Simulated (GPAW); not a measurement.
# AlAs (F-43m): dielectric function, part 2 of 2

What do local fields and a kernel do to the response of AlAs (F-43m)?

GPAW 26.7.0; PBE and many-body steps on it, plane waves.

So far. Step 4 (ALDA response): The static value is 9.47. Step 5 (RPA response, local-field cutoff (10×10×10 mesh, 60 …): The static value is 9.91.

### Step 6. RPA response, fewer bands (10×10×10 mesh, 6 bands, screening to 50 eV, broadening 0.2 eV)

Level of this step: linear response, RPA, on PBE, plane waves, PAW (GPAW).

Input file run.py:

```python
import json
import numpy as np
from gpaw.mpi import world
from gpaw.response.df import DielectricFunction

df = DielectricFunction('full.gpw',
    ecut=50,
    nbands=6,
    eta=0.2,
    frequencies={'type': 'nonlinear', 'domega0': 0.05, 'omega2': 10.0},
    intraband=False,
    txt='df.txt')
res = {'optical': {}, 'eels': []}
for d in 'x':
    y0, y = df.get_dielectric_function(direction=d, xc='RPA', filename=None)
    res['optical'][d] = [y0.real, y0.imag, y.real, y.imag]
res['w'] = df.get_frequencies()
for q_c in []:
    res['eels'].append(df.get_eels_spectrum(q_c=q_c, xc='RPA', filename=None))

if world.rank == 0:
    with open('result.json', 'w') as f:
        json.dump(res, f, default=lambda x: x.tolist())
```

The run is started by

```bash
$ mpirun -n 4 gpaw python run.py
```

Numbers of over 12 decimals in the logs are rounded to 6 here.

Output:

```text
Using integrator: PointIntegrator
NonLinearFrequencyDescriptor(from 0.000 to 18.426 eV, 210 points)
Nonperiodic BCs:  [False False False]
Using integrator: PointIntegrator
NonLinearFrequencyDescriptor(from 0.000 to 18.426 eV, 210 points)
Nonperiodic BCs:  [False False False]

Calculating chi0 body with:
    Ground state adapter containing:
    Number of spins: 1
    Number of kpoints: 1000
    Number of irreducible kpoints: 47
    Number of completely occupied states: 4
    Number of partially occupied states: 4
    Occupied states memory: 0.48828125 M / cpu

[...]
Ground state adapter containing:
    Number of spins: 1
    Number of kpoints: 1000
    Number of irreducible kpoints: 47
    Number of completely occupied states: 4
    Number of partially occupied states: 4
    Occupied states memory: 0.48828125 M / cpu

    Linear response parametrization:
    Number of frequency points: 210
    Planewave cutoff: 50.0
    Number of bands: 6
    Number of planewaves: 27
    Broadening (eta): 0.2
Integrating chi0 head and wings.

Symmetries of q_c:
    Direct symmetries (Uq -> q): 24
    Indirect symmetries (TUq -> q): 24
In total 48 allowed symmetries.

  [... matrices ...]
47 groups of equivalent kpoints. 95.3% reduction.

Integral kind: spectral function wings
```

Wall time 2.6 s (4 MPI ranks of AMD EPYC 9R45, shared host); peak memory 0.57 GiB; 9.8 s of CPU time.

Numbers from this step:

| Property | Result |
| --- | --- |
| ε at zero frequency | 8.217 |
| the same without local fields | 8.807 |

### Step 7. RPA response, scissors (10×10×10 mesh, 60 bands, screening to 50 eV, broadening 0.2 eV)

run.py, as its differences from that of step 6:

```diff
@@ -7,3 +7,3 @@
     ecut=50,
-    nbands=6,
+    nbands=60,
     eta=0.2,
@@ -11,2 +11,3 @@
     intraband=False,
+    eshift=1.0,
     txt='df.txt')
```

The run is started by

```bash
$ mpirun -n 4 gpaw python run.py
```

Output:

```text
Using integrator: PointIntegrator
NonLinearFrequencyDescriptor(from 0.000 to 75.623 eV, 367 points)
Nonperiodic BCs:  [False False False]
Using integrator: PointIntegrator
NonLinearFrequencyDescriptor(from 0.000 to 75.623 eV, 367 points)
Nonperiodic BCs:  [False False False]

Calculating chi0 body with:
    Ground state adapter containing:
    Number of spins: 1
    Number of kpoints: 1000
    Number of irreducible kpoints: 47
    Number of completely occupied states: 4
    Number of partially occupied states: 4
    Occupied states memory: 0.48828125 M / cpu

[...]
Ground state adapter containing:
    Number of spins: 1
    Number of kpoints: 1000
    Number of irreducible kpoints: 47
    Number of completely occupied states: 4
    Number of partially occupied states: 4
    Occupied states memory: 0.48828125 M / cpu

    Linear response parametrization:
    Number of frequency points: 367
    Planewave cutoff: 50.0
    Number of bands: 60
    Number of planewaves: 27
    Broadening (eta): 0.2
Integrating chi0 head and wings.

Symmetries of q_c:
    Direct symmetries (Uq -> q): 24
    Indirect symmetries (TUq -> q): 24
In total 48 allowed symmetries.

  [... matrices ...]
47 groups of equivalent kpoints. 95.3% reduction.

Integral kind: spectral function wings
```

Elapsed: 3.1 s, on 4 MPI ranks; peak memory 0.57 GiB; 11 s of CPU time.

This step gave:

```yaml
eps_at_zero_frequency: 7.475
the_same_without_local_fields: 8.270
```

The static value is 7.47.

The ε₂ has structure finer than the step of the table below, so its rows give means over 5 eV, whole bins alone (the curve runs from 0 to 39.8 eV). Peaks (eV: height): xx, no local fields 5.2: 23.8; xx, local fields 5.2: 19.8.

RPA, broadening 0.2 eV. The ε₂ by photon energy; means over each step:

```
photon energy (eV)  xx, no local fields  xx, local fields
                 5                 10.1              8.76
                10                 2.28              2.37
                15                0.377             0.431
                20                0.153             0.201
                25               0.0759             0.133
                30               0.0317            0.0853
                35               0.0188            0.0437
```

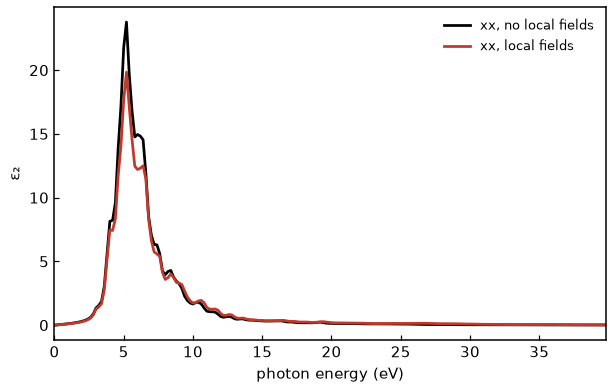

ε₂ against photon energy.

### Step 8. RPA response, unknown integration mode (10×10×10 mesh, 60 bands, screening to 30 eV, broadening 0.2 eV)

run.py, as its differences from that of step 7:

```diff
@@ -6,3 +6,3 @@
 df = DielectricFunction('full.gpw',
-    ecut=50,
+    ecut=30,
     nbands=60,
@@ -11,3 +11,3 @@
     intraband=False,
-    eshift=1.0,
+    integrationmode='gaussian',
     txt='df.txt')
```

The run is started by

```bash
$ mpirun -n 4 gpaw python run.py
```

Output:

```text

--- the script ended with ---
ValueError: Integration mode "gaussian" not implemented.
```

The job ended after 12 s (4 MPI ranks; peak memory 0.58 GiB).

The run stopped with an error after 12 s.

The program's words: ValueError: Integration mode "gaussian" not implemented.

The fault put into this input: unknown integration mode.

### Step 9. The runs together

Times are wall times on 4 MPI ranks of AMD EPYC 9R45, shared host, good to a factor of about two.

```
                                                                                             run  ε(0)  without local fields   time
                                                                                    RPA response  8.87                  9.91  6.8 s
                                                                                   ALDA response  9.47                  9.91  4.1 s
RPA response, local-field cutoff (10×10×10 mesh, 60 bands, screening to 5 eV, broadening 0.2 eV)  9.91                  9.91  3.4 s
       RPA response, fewer bands (10×10×10 mesh, 6 bands, screening to 50 eV, broadening 0.2 eV)  8.22                  8.81  2.6 s
         RPA response, scissors (10×10×10 mesh, 60 bands, screening to 50 eV, broadening 0.2 eV)  7.47                  8.27  3.1 s
```

### Step 10. What came out

```
RPA response                                                                                     : ε(0) 8.87
ALDA response                                                                                    : ε(0) 9.47
RPA response, local-field cutoff (10×10×10 mesh, 60 bands, screening to 5 eV, broadening 0.2 eV) : ε(0) 9.91
RPA response, fewer bands (10×10×10 mesh, 6 bands, screening to 50 eV, broadening 0.2 eV)        : ε(0) 8.22
RPA response, scissors (10×10×10 mesh, 60 bands, screening to 50 eV, broadening 0.2 eV)          : ε(0) 7.47
```

**Reading.** In the optical limit the electronic ε(0) is 8.87, against 9.91 without local fields. ALDA response: ε(0) = 9.47. RPA response, local-field cutoff (10×10×10 mesh, 60 bands, screening to 5 eV, broadening 0.2 eV): ε(0) = 9.91. RPA response, fewer bands (10×10×10 mesh, 6 bands, screening to 50 eV, broadening 0.2 eV): ε(0) = 8.22. RPA response, scissors (10×10×10 mesh, 60 bands, screening to 50 eV, broadening 0.2 eV): ε(0) = 7.47. ε(0) converges slowly with a Γ-centred mesh, and this one is not shown settled. Unless a shift is named, the levels are those of the density functional, and only a kernel with a long-range part can bind an exciton.

[Paths, hosts, dates, memory and timing lines, banners, echoed tables and standing remarks are left out of the program output.]

[Logs are printed without paths, hosts, clocks, repeated set-up lines and the standing remarks that a program may print on its own settings, such as how far it seeks lower states.]

[Runs of the session that timed out or met a known fault of the program may be left out.]

[Hosts, paths, dates, database ids (printed as entryN), source tags and the programs' standing remarks are cut or masked in the printed files.]
